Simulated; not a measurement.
**HfF4: single points with varied inputs**

Aim: run HfF4 under a spread of inputs, and see what each costs and gives.

Program: an electronic-structure code, Gaussian basis. Level of theory: the settings change from run to run. These are calculated values, not measurements.

**1. The molecule**

An earlier PBE0-D4 in a triple-zeta def2 set relaxation fixed the geometry. Hf takes a core potential in def2 sets; no spin-orbit term is included.

SMILES `[F][Hf]([F])([F])[F]`, 5 atoms, charge 0, spin multiplicity 1.

Atoms are counted from 1 here; the program's logs count them from 0.

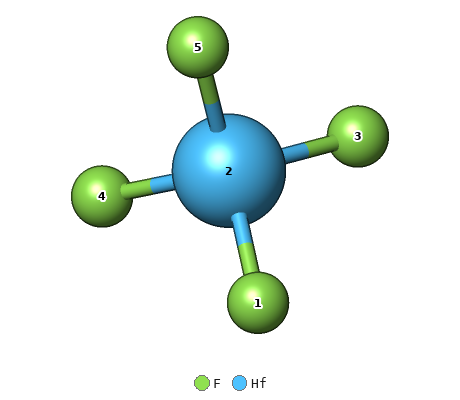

The geometry (fluorine green, hafnium blue); atoms are numbered from 1 in the order of the file.

**2. BLYP/def2-TZVPD**

Options: D3(BJ) with three-body dispersion.

The input, in.yaml:

```yaml
crystal:
  periodic: [false, false, false]
  atoms:
    - {symbol: F, position_ang: [-0.900927, -0.144063, 1.650673]}
    - {symbol: Hf, position_ang: [0.009998, -0.014732, -0.008281]}
    - {symbol: F, position_ang: [1.636923, -0.985750, 0.086339]}
    - {symbol: F, position_ang: [-1.077937, -0.735924, -1.384845]}
    - {symbol: F, position_ang: [0.381842, 1.806871, -0.385287]}
basis:
  gaussian: {orbitals: def2-TZVPD}
hamiltonian: {xc: {name: BLYP}, dispersion: d3bjatm}
output: {forces: true}
```

On the command line:

```
> dft run in.yaml --threads 4 --pin off --events-out ev --progress --plain --max-ram 10444MiB
```

Log:

```text
Functional definition: BLYP
  name "BLYP"
  cite "Becke, Phys. Rev. A 38, 3098 (1988) doi:10.1103/PhysRevA.38.3098"
  cite "Lee, Yang & Parr, Phys. Rev. B 37, 785 (1988) doi:10.1103/PhysRevB.37.785"
  parameter beta = 0.0042
  parameter a = 0.04918
  parameter b = 0.132
  parameter c = 0.2533
  parameter d = 0.349
  exchange = b88_x(beta = beta)
  correlation = lyp_c(a = a, b = b, c = c, d = d)
1155 factors; their error is unknown
mean field evaluation 1: about -12177.7526 eV, gradient 8.6e1 eV
mean field evaluation 2: about -12076.3883 eV, gradient 2.7e2 eV
mean field evaluation 4: about -12187.7937 eV, gradient 6.9e0 eV
mean field evaluation 8: about -12187.8971 eV, gradient 5.5e-2 eV
mean field -12187.89138776 eV, -447.8967472507 hartree, gradient 4.2e-5 eV, S^2 0.000000; 0 other end points of the search recorded, 0 dependent functions left out
the calculation of the forces begins
reference -12187.89178162 eV, -447.8967617247 hartree; 24, 24 occupied and 179, 179 virtual orbitals, 1155 factors
Total energy: -12188.02980156 eV, -447.9018338638 hartree
Atom 0 at    -0.900927    -0.144063     1.650673 Å, force    -0.411557    -0.058307     0.749599 eV/Å
Atom 1 at     0.009998    -0.014732    -0.008281 Å, force     0.000241    -0.000179    -0.000015 eV/Å
Atom 2 at     1.636923    -0.985750     0.086339 Å, force     0.734679    -0.438602     0.042586 eV/Å
Atom 3 at    -1.077937    -0.735924    -1.384845 Å, force    -0.491378    -0.326007    -0.621971 eV/Å
Atom 4 at     0.381842     1.806871    -0.385287 Å, force     0.168016     0.823095    -0.170199 eV/Å
Dipole moment:     0.000023    -0.000016    -0.000001 e Å
```

It took 2.1 s on 4 threads of Arm Neoverse V2, shared host.

Largest force 0.857 eV/Å, dipole 0.00 D.

**3. HF/ANO-RCC-VTZP**

Edit in.yaml of step 2 so:

```diff
@@ -9,4 +9,3 @@
 basis:
-  gaussian: {orbitals: def2-TZVPD}
-hamiltonian: {xc: {name: BLYP}, dispersion: d3bjatm}
-output: {forces: true}
+  gaussian: {orbitals: ANO-RCC-VTZP}
+hamiltonian: {xc: {name: HF}}
```

Launched as before.

Log:

```text
Functional definition: HF
  name "HF"
  cite "Fock, Z. Phys. 61, 126 (1930) doi:10.1007/BF01340294"
  parent pbe
  exchange = exact_x
  correlation = 0
2547 factors; their error is unknown
mean field evaluation 1: about -421046.8311 eV, gradient 6.3e1 eV
mean field evaluation 2: about -421049.1227 eV, gradient 5.7e1 eV
mean field evaluation 4: about -421052.7594 eV, gradient 1.5e0 eV
mean field evaluation 8: about -421052.7664 eV, gradient 6.1e-2 eV
mean field evaluation 16: about -421056.3857 eV, gradient 1.7e-5 eV
mean field -421056.38566787 eV, -15473.5367710255 hartree, gradient 1.7e-5 eV, S^2 0.000000; 0 other end points of the search recorded, 0 dependent functions left out
reference -421056.38566787 eV, -15473.5367710255 hartree; 54, 54 occupied and 170, 170 virtual orbitals, 2547 factors
Total energy: -421056.38566787 eV, -15473.5367710255 hartree
Relativity: scalar
```

Run time: 5.5 s. Hardware: 4 threads of Arm Neoverse V2, shared host; peak memory 0.99 GiB.

**4. PBEsol/def2-mTZVPP**

Options: unrestricted orbitals.

Edit in.yaml of step 3 so:

```diff
@@ -9,3 +9,4 @@
 basis:
-  gaussian: {orbitals: ANO-RCC-VTZP}
-hamiltonian: {xc: {name: HF}}
+  gaussian: {orbitals: def2-mTZVPP}
+magnetization: {spin_polarized: true, initial_magnetization: 0}
+hamiltonian: {xc: {name: PBEsol}}
```

Same command.

Log:

```text
Functional definition: PBEsol
  name "PBEsol"
  cite "Perdew et al., Phys. Rev. Lett. 100, 136406 (2008) doi:10.1103/PhysRevLett.100.136406"
  cite "Perdew, Burke & Ernzerhof, Phys. Rev. Lett. 77, 3865 (1996) doi:10.1103/PhysRevLett.77.3865"
  parent pbesol
  exchange = pbesol_x
  correlation = pbesol_c
936 factors; their error is unknown
mean field evaluation 1: about -12136.7582 eV, gradient 5.3e1 eV
mean field evaluation 2: about -12066.9854 eV, gradient 1.6e2 eV
mean field evaluation 4: about -12144.4499 eV, gradient 3.9e0 eV
mean field evaluation 8: about -12144.5036 eV, gradient 3.7e-2 eV
mean field -12144.50363766 eV, -446.3022768436 hartree, gradient 1.6e-5 eV, S^2 0.000000; 0 other end points of the search recorded, 0 dependent functions left out
reference -12144.50367160 eV, -446.3022780912 hartree; 24, 24 occupied and 108, 108 virtual orbitals, 936 factors
Total energy: -12144.50367160 eV, -446.3022780912 hartree
```

Run time: 1.4 s. Hardware: 4 threads of Arm Neoverse V2, shared host.

⟨S²⟩ 0.000.

**5. rPW86-PBE/x2c-TZVPPall**

Options: charge +1, multiplicity 2, restricted open-shell orbitals, D3(BJ) dispersion.

Edit in.yaml of step 4 so:

```diff
@@ -9,4 +9,6 @@
 basis:
-  gaussian: {orbitals: def2-mTZVPP}
-magnetization: {spin_polarized: true, initial_magnetization: 0}
-hamiltonian: {xc: {name: PBEsol}}
+  gaussian: {orbitals: x2c-TZVPPall}
+total_charge: 1
+magnetization: {spin_polarized: false, initial_magnetization: 1}
+hamiltonian: {xc: {name: rPW86-PBE}, dispersion: d3bj}
+output: {forces: true}
```

Same command.

Log:

```text
Functional definition: rPW86-PBE
  name "rPW86-PBE"
  cite "Murray, Lee & Langreth, J. Chem. Theory Comput. 5, 2754 (2009) doi:10.1021/ct900365q"
  cite "Perdew, Burke & Ernzerhof, Phys. Rev. Lett. 77, 3865 (1996) doi:10.1103/PhysRevLett.77.3865"
  parent pbe
  exchange = rpw86_x
  correlation = pbe_c
1419 factors; their error is unknown
mean field evaluation 1: about -421313.2899 eV, gradient 1.3e2 eV
mean field evaluation 2: about -421007.3259 eV, gradient 4.2e2 eV
mean field evaluation 4: about -421314.8050 eV, gradient 1.0e2 eV
mean field evaluation 8: about -421330.4552 eV, gradient 3.4e1 eV
mean field evaluation 16: about -421331.9427 eV, gradient 2.3e1 eV
mean field evaluation 32: about -421333.2942 eV, gradient 6.1e-5 eV
mean field evaluation 64: about -421173.8873 eV, gradient 2.5e2 eV
mean field evaluation 96: about -421333.0808 eV, gradient 9.6e0 eV
mean field evaluation 128: about -421333.2827 eV, gradient 2.4e-1 eV
mean field evaluation 160: about -421293.6900 eV, gradient 6.1e1 eV
mean field evaluation 192: about -421333.2899 eV, gradient 1.1e-1 eV
mean field -421333.29420247 eV, -15483.7129719767 hartree, gradient 2.5e-6 eV, S^2 0.750000; 20 other end points of the search recorded, 0 dependent functions left out
the calculation of the forces begins
reference -421333.29436544 eV, -15483.7129779657 hartree; 54, 53 occupied and 167, 168 virtual orbitals, 1419 factors
Total energy: -421333.35454397 eV, -15483.7151894857 hartree
Relativity: scalar
Atom 0 at    -0.900927    -0.144063     1.650673 Å, force    -0.517436    -0.140424     0.930988 eV/Å
Atom 1 at     0.009998    -0.014732    -0.008281 Å, force     0.000217    -0.000133     0.000011 eV/Å
Atom 2 at     1.636923    -0.985750     0.086339 Å, force     0.939945    -0.509136     0.104346 eV/Å
Atom 3 at    -1.077937    -0.735924    -1.384845 Å, force    -0.662709    -0.361793    -0.764229 eV/Å
Atom 4 at     0.381842     1.806871    -0.385287 Å, force     0.239984     1.011486    -0.271116 eV/Å
Dipole moment:     0.000036    -0.000023    -0.000000 e Å
```

Wall time 2.2 min (4 threads of Arm Neoverse V2, shared host); peak memory 0.93 GiB.

Largest force 1.074 eV/Å.

**6. wPBEh/def2-mTZVPP**

Set apart from the defaults: high accuracy, the search for lower states set to off.

Edit in.yaml of step 5 so:

```diff
@@ -9,6 +9,6 @@
 basis:
-  gaussian: {orbitals: x2c-TZVPPall}
-total_charge: 1
-magnetization: {spin_polarized: false, initial_magnetization: 1}
-hamiltonian: {xc: {name: rPW86-PBE}, dispersion: d3bj}
+  gaussian: {orbitals: def2-mTZVPP}
+hamiltonian: {xc: {name: wPBEh}}
+accuracy: high
+scf: {lower_state_search: off}
 output: {forces: true}
```

The command is unchanged.

Log:

```text
Functional definition: wPBEh
  name "wPBEh"
  cite "Heyd, Scuseria & Ernzerhof, J. Chem. Phys. 118, 8207 (2003) doi:10.1063/1.1564060"
  cite "Krukau, Vydrov, Izmaylov & Scuseria, J. Chem. Phys. 125, 224106 (2006) doi:10.1063/1.2404663"
  cite "Heyd & Scuseria, J. Chem. Phys. 120, 7274 (2004) doi:10.1063/1.1668634"
  cite "Ernzerhof & Perdew, J. Chem. Phys. 109, 3313 (1998) doi:10.1063/1.476928"
  cite "Perdew, Burke & Ernzerhof, Phys. Rev. Lett. 77, 3865 (1996) doi:10.1103/PhysRevLett.77.3865"
  parent pbe
  parameter a = 0.25
  parameter omega = 0.11/bohr
  exchange = wpbe_x - a*pbe_x_sr(omega) + a*exact_x_sr(omega)
  correlation = pbe_c
these checks for a lower state are left out or cut short: stability, starts, cluster_reference, orbital_swaps, neighbouring_geometries, increment
2581 factors; integrals over basis functions are off by at most 7.2e-8 eV
117 factors; integrals over basis functions are off by at most 3.1e-9 eV
mean field evaluation 1: about -12170.2628 eV, gradient 7.6e1 eV
mean field evaluation 2: about -12132.1903 eV, gradient 1.8e2 eV
mean field evaluation 4: about -12178.3248 eV, gradient 2.6e0 eV
mean field evaluation 8: about -12178.4240 eV, gradient 1.2e-1 eV
mean field evaluation 16: about -12178.4240 eV, gradient 6.3e-6 eV
mean field -12178.42402043 eV, -447.5488279184 hartree, gradient 4.7e-9 eV, S^2 0.000000; 0 other end points of the search recorded, 0 dependent functions left out
the calculation of the forces begins
reference -12178.42402442 eV, -447.5488280650 hartree; 24, 24 occupied and 108, 108 virtual orbitals, 2581 factors
Total energy: -12178.42402442 eV, -447.5488280650 hartree
Atom 0 at    -0.900927    -0.144063     1.650673 Å, force    -0.135093    -0.019060     0.246107 eV/Å
Atom 1 at     0.009998    -0.014732    -0.008281 Å, force     0.000195    -0.000149    -0.000013 eV/Å
Atom 2 at     1.636923    -0.985750     0.086339 Å, force     0.240933    -0.143909     0.013875 eV/Å
Atom 3 at    -1.077937    -0.735924    -1.384845 Å, force    -0.161198    -0.107121    -0.204185 eV/Å
Atom 4 at     0.381842     1.806871    -0.385287 Å, force     0.055162     0.270239    -0.055783 eV/Å
Dipole moment:     0.000027    -0.000018    -0.000001 e Å
Checks for a lower state left out: stability, starts, cluster_reference, orbital_swaps, neighbouring_geometries, increment
```

It took 4.4 s on 4 threads of Arm Neoverse V2, shared host; peak memory 0.51 GiB.

Largest force 0.281 eV/Å, dipole 0.00 D.

**7. PBE0/def2-TZVP**

Set apart from the defaults: D4 dispersion, high accuracy.

Edit in.yaml of step 6 so:

```diff
@@ -9,6 +9,4 @@
 basis:
-  gaussian: {orbitals: def2-mTZVPP}
-hamiltonian: {xc: {name: wPBEh}}
+  gaussian: {orbitals: def2-TZVP}
+hamiltonian: {xc: {name: PBE0}, dispersion: d4}
 accuracy: high
-scf: {lower_state_search: off}
-output: {forces: true}
```

Same command.

Log:

```text
Functional definition: PBE0
  name "PBE0"
  cite "Adamo & Barone, J. Chem. Phys. 110, 6158 (1999) doi:10.1063/1.478522"
  cite "Perdew, Burke & Ernzerhof, Phys. Rev. Lett. 77, 3865 (1996) doi:10.1103/PhysRevLett.77.3865"
  parent pbe
  parameter a = 0.25
  parameter kappa = 0.804
  parameter beta = 0.06672455060314922
  exchange = (1 - a)*pbe_x(kappa = kappa, mu = beta*pi^2/3) + a*exact_x
  correlation = pbe_c(beta = beta)
2705 factors; integrals over basis functions are off by at most 1.2e-6 eV
mean field evaluation 1: about -12169.8100 eV, gradient 7.5e1 eV
mean field evaluation 2: about -12139.3459 eV, gradient 1.6e2 eV
mean field evaluation 4: about -12177.7832 eV, gradient 2.1e0 eV
mean field evaluation 8: about -12177.9012 eV, gradient 1.4e-1 eV
mean field evaluation 16: about -12177.9013 eV, gradient 4.2e-6 eV
mean field -12177.90125300 eV, -447.5296165697 hartree, gradient 4.2e-9 eV, S^2 0.000000; 0 other end points of the search recorded, 0 dependent functions left out
reference -12177.90125747 eV, -447.5296167341 hartree; 24, 24 occupied and 140, 140 virtual orbitals, 2705 factors
Total energy: -12177.96504008 eV, -447.5319607018 hartree
```

Run time: 4.7 s. Hardware: 4 threads of Arm Neoverse V2, shared host; peak memory 0.68 GiB.

**8. HSE06/x2c-TZVPPall**

This run has atoms shaken by 0.08 Å.

The input, in.yaml:

```yaml
crystal:
  periodic: [false, false, false]
  atoms:
    - {symbol: F, position_ang: [-0.750264, -0.158492, 1.625862]}
    - {symbol: Hf, position_ang: [-0.021376, 0.067832, 0.057533]}
    - {symbol: F, position_ang: [1.755812, -0.999865, 0.181444]}
    - {symbol: F, position_ang: [-1.135897, -0.683511, -1.300179]}
    - {symbol: F, position_ang: [0.278064, 1.714423, -0.434323]}
basis:
  gaussian: {orbitals: x2c-TZVPPall}
hamiltonian: {xc: {name: HSE06}}
```

Same command.

Log:

```text
Functional definition: HSE06
  name "HSE06"
  cite "Heyd, Scuseria & Ernzerhof, J. Chem. Phys. 118, 8207 (2003) doi:10.1063/1.1564060"
  cite "Krukau, Vydrov, Izmaylov & Scuseria, J. Chem. Phys. 125, 224106 (2006) doi:10.1063/1.2404663"
  cite "Heyd & Scuseria, J. Chem. Phys. 120, 7274 (2004) doi:10.1063/1.1668634"
  cite "Ernzerhof & Perdew, J. Chem. Phys. 109, 3313 (1998) doi:10.1063/1.476928"
  cite "Perdew, Burke & Ernzerhof, Phys. Rev. Lett. 77, 3865 (1996) doi:10.1103/PhysRevLett.77.3865"
  parent pbe
  parameter a = 0.25
  parameter omega = 0.11/bohr
  # The whole range is PBE's own exchange, as in plane waves. The composition of these papers is wPBEh.
  exchange = pbe_x - a*pbe_x_sr(omega) + a*exact_x_sr(omega)
  correlation = pbe_c
1593 factors; their error is unknown
81 factors; integrals over basis functions are off by at most 1.1e-5 eV
mean field evaluation 1: about -421223.9593 eV, gradient 7.8e1 eV
mean field evaluation 2: about -421186.1981 eV, gradient 1.8e2 eV
mean field evaluation 4: about -421231.7705 eV, gradient 9.4e0 eV
mean field evaluation 8: about -421231.8790 eV, gradient 1.8e-1 eV
mean field evaluation 16: about -421232.3757 eV, gradient 3.5e-4 eV
mean field -421232.37573339 eV, -15480.0042866430 hartree, gradient 8.4e-5 eV, S^2 0.000000; 0 other end points of the search recorded, 0 dependent functions left out
reference -421232.37581659 eV, -15480.0042897004 hartree; 54, 54 occupied and 167, 167 virtual orbitals, 1593 factors
Total energy: -421232.37581659 eV, -15480.0042897004 hartree
Relativity: scalar
```

Run time: 4.8 s. Hardware: 4 threads of Arm Neoverse V2, shared host; peak memory 0.74 GiB.

**9. r2SCAN0/def2-SVPD**

Options: atoms shaken by 0.08 Å, D3(BJ) with three-body dispersion, relativity set to scalar.

The input, in.yaml:

```yaml
crystal:
  periodic: [false, false, false]
  atoms:
    - {symbol: F, position_ang: [-0.811351, -0.182486, 1.714956]}
    - {symbol: Hf, position_ang: [0.074912, -0.024977, 0.091421]}
    - {symbol: F, position_ang: [1.703526, -0.875615, 0.100984]}
    - {symbol: F, position_ang: [-1.165303, -0.814837, -1.427794]}
    - {symbol: F, position_ang: [0.274383, 1.857430, -0.327973]}
basis:
  gaussian: {orbitals: def2-SVPD}
hamiltonian: {xc: {name: r2SCAN0}, dispersion: d3bjatm, pseudopotentials: {relativity: scalar}}
output: {forces: true}
```

The command is unchanged.

Log:

```text
Functional definition: r2SCAN0
  name "r2SCAN0"
  cite "Bursch, Neugebauer, Ehlert & Grimme, J. Chem. Phys. 156, 134105 (2022) doi:10.1063/5.0086040"
  cite "Furness, Kaplan, Ning, Perdew & Sun, J. Phys. Chem. Lett. 11, 8208 (2020) doi:10.1021/acs.jpclett.0c02405"
  cite "Furness, Kaplan, Ning, Perdew & Sun, J. Phys. Chem. Lett. 11, 9248 (2020) doi:10.1021/acs.jpclett.0c03077"
  parent r2scan
  parameter a = 0.25
  parameter k0 = 0.174
  parameter k1 = 0.065
  parameter a1 = 4.9479
  exchange = (1 - a)*r2scan_x(k0 = k0, k1 = k1, a1 = a1) + a*exact_x
  correlation = r2scan_c
1086 factors; their error is unknown
mean field evaluation 1: about -12168.6868 eV, gradient 7.2e1 eV
mean field evaluation 2: about -12135.6362 eV, gradient 1.6e2 eV
mean field evaluation 4: about -12177.0520 eV, gradient 8.0e0 eV
mean field evaluation 8: about -12177.1581 eV, gradient 1.3e-1 eV
mean field evaluation 16: about -12177.3197 eV, gradient 8.0e-5 eV
mean field -12177.31966754 eV, -447.5082436983 hartree, gradient 9.1e-6 eV, S^2 0.000000; 0 other end points of the search recorded, 0 dependent functions left out
the calculation of the forces begins
reference -12177.31968177 eV, -447.5082442212 hartree; 24, 24 occupied and 103, 103 virtual orbitals, 1086 factors
Total energy: -12177.33925309 eV, -447.5089634540 hartree
Relativity: scalar
Atom 0 at    -0.811351    -0.182486     1.714956 Å, force    -0.482194    -0.168236     1.300498 eV/Å
Atom 1 at     0.074912    -0.024977     0.091421 Å, force    -3.595977     0.892234    -4.355709 eV/Å
Atom 2 at     1.703526    -0.875615     0.100984 Å, force     1.914945    -0.965192     0.159741 eV/Å
Atom 3 at    -1.165303    -0.814837    -1.427794 Å, force     2.099165     1.191732     2.546132 eV/Å
Atom 4 at     0.274383     1.857430    -0.327973 Å, force     0.064061    -0.950538     0.349338 eV/Å
Dipole moment:     0.256732    -0.033145     0.295452 e Å
```

It took 3.1 s on 4 threads of Arm Neoverse V2, shared host.

Largest force 5.718 eV/Å, dipole 1.89 D.

**10. MP2/def2-TZVPD**

Options: charge +1, multiplicity 2, restricted open-shell orbitals.

The input, in.yaml:

```yaml
crystal:
  periodic: [false, false, false]
  atoms:
    - {symbol: F, position_ang: [-0.900927, -0.144063, 1.650673]}
    - {symbol: Hf, position_ang: [0.009998, -0.014732, -0.008281]}
    - {symbol: F, position_ang: [1.636923, -0.985750, 0.086339]}
    - {symbol: F, position_ang: [-1.077937, -0.735924, -1.384845]}
    - {symbol: F, position_ang: [0.381842, 1.806871, -0.385287]}
basis:
  gaussian: {orbitals: def2-TZVPD}
total_charge: 1
magnetization: {spin_polarized: false, initial_magnetization: 1}
hamiltonian: {xc: {name: HF}}
correlation: {method: mp2}
output: {forces: true}
```

The command is unchanged.

Log:

```text
Functional definition: HF
  name "HF"
  cite "Fock, Z. Phys. 61, 126 (1930) doi:10.1007/BF01340294"
  parent pbe
  exchange = exact_x
  correlation = 0
1408 factors; integrals over basis functions are off by at most 4.2e-4 eV
mean field evaluation 1: about -12105.4566 eV, gradient 7.2e1 eV
mean field evaluation 2: about -12105.4615 eV, gradient 7.2e1 eV
mean field evaluation 4: about -12113.3619 eV, gradient 1.0e1 eV
mean field evaluation 8: about -12113.5889 eV, gradient 1.6e1 eV
mean field evaluation 16: about -12115.9162 eV, gradient 9.4e-1 eV
mean field evaluation 32: about -12115.9382 eV, gradient 6.9e-4 eV
mean field evaluation 64: about -12115.9382 eV, gradient 9.8e-4 eV
mean field evaluation 96: about -12115.9256 eV, gradient 2.9e0 eV
mean field evaluation 128: about -12115.9383 eV, gradient 1.4e-4 eV
mean field evaluation 160: about -12115.9375 eV, gradient 7.9e-1 eV
mean field evaluation 192: about -12115.9383 eV, gradient 3.5e-3 eV
mean field -12115.93828533 eV, -445.2525195080 hartree, gradient 2.4e-9 eV, S^2 0.750000; 9 other end points of the search recorded, 0 dependent functions left out
mean field evaluation 224: about -12116.0519 eV, gradient 5.0e-1 eV
mean field evaluation 256: about -12116.0679 eV, gradient 1.5e-2 eV
mean field evaluation 288: about -12116.0680 eV, gradient 2.5e-4 eV
4 core orbitals not correlated: weight in the atoms' cores, before any rotation towards them, 1.000 or more for the frozen orbitals, at most 0.000 for the correlated occupied ones
reference -12115.93828533 eV, -445.2525195080 hartree; 20, 19 occupied and 179, 180 virtual orbitals, 1408 factors
second order -33.66384009 eV of doubles, -0.09556418 eV of singles
the calculation of the forces begins
Total energy: -12149.69768960 eV, -446.4931547319 hartree
Atom 0 at    -0.900927    -0.144063     1.650673 Å, force     0.714133    -0.130740    -0.821129 eV/Å
Atom 1 at     0.009998    -0.014732    -0.008281 Å, force    -8.009101     4.806473    -0.437703 eV/Å
Atom 2 at     1.636923    -0.985750     0.086339 Å, force     6.451861    -3.828513     0.404980 eV/Å
Atom 3 at    -1.077937    -0.735924    -1.384845 Å, force     0.762497     0.229935     0.691329 eV/Å
Atom 4 at     0.381842     1.806871    -0.385287 Å, force     0.080611    -1.077155     0.162523 eV/Å
Dipole moment:     0.992642    -0.581709     0.073431 e Å
```

It took 99 s on 4 threads of Arm Neoverse V2, shared host; peak memory 0.93 GiB.

Largest force 9.351 eV/Å.

**11. All runs side by side**

| level | charge | multiplicity | geometry | functions | energy (eV) | time |
| --- | --- | --- | --- | --- | --- | --- |
| BLYP/def2-TZVPD | 0 | 1 | relaxed | 203 | -12188.030 | 2.1 s |
| HF/ANO-RCC-VTZP | 0 | 1 | relaxed | 224 | -421056.386 | 5.5 s |
| PBEsol/def2-mTZVPP | 0 | 1 | relaxed | 132 | -12144.504 | 1.4 s |
| rPW86-PBE/x2c-TZVPPall | 1 | 2 | relaxed | 221 | -421333.355 | 2.2 min |
| wPBEh/def2-mTZVPP | 0 | 1 | relaxed | 132 | -12178.424 | 4.4 s |
| PBE0/def2-TZVP | 0 | 1 | relaxed | 164 | -12177.965 | 4.7 s |
| HSE06/x2c-TZVPPall | 0 | 1 | shaken | 221 | -421232.376 | 4.8 s |
| r2SCAN0/def2-SVPD | 0 | 1 | shaken | 127 | -12177.339 | 3.1 s |
| MP2/def2-TZVPD | 1 | 2 | relaxed | 203 | -12149.698 | 99 s |

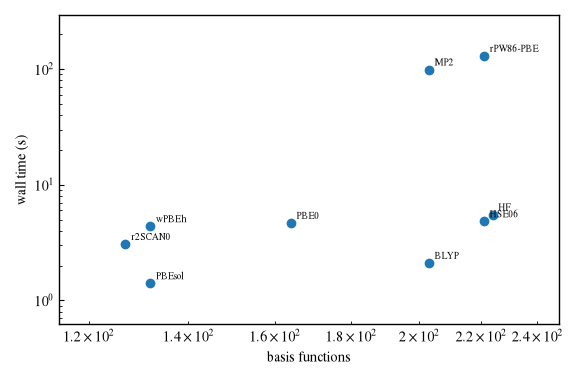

Wall time against the number of basis functions (shared host).

**12. Outcome**

| quantity | value |
| --- | --- |
| runs | 9 |
| quickest | PBEsol/def2-mTZVPP, 1.4 s |
| slowest | rPW86-PBE/x2c-TZVPPall, 2.2 min |
| spread of total energies, same state and geometry | 408911.9 eV |
| dipole, same state and geometry | 0.00 to 0.00 D |

In words: Run time spans a factor of 93, from PBEsol/def2-mTZVPP to rPW86-PBE/x2c-TZVPPall. The jobs differ in tasks and options as well as level. Total energies at one charge and spin differ by 408912 eV between levels, so only differences within one level mean anything. Some of these runs are scalar-relativistic and others not, which shifts the totals of all-electron atoms past neon by eV; core potentials, where a basis has them, take the core out of the total altogether. At the PBE0-D4/def2-TZVP geometry and in the same state, runs without warnings or point charges leave forces up to 0.86 eV/Å (BLYP/def2-TZVPD), against 5.7 eV/Å where the atoms were moved.
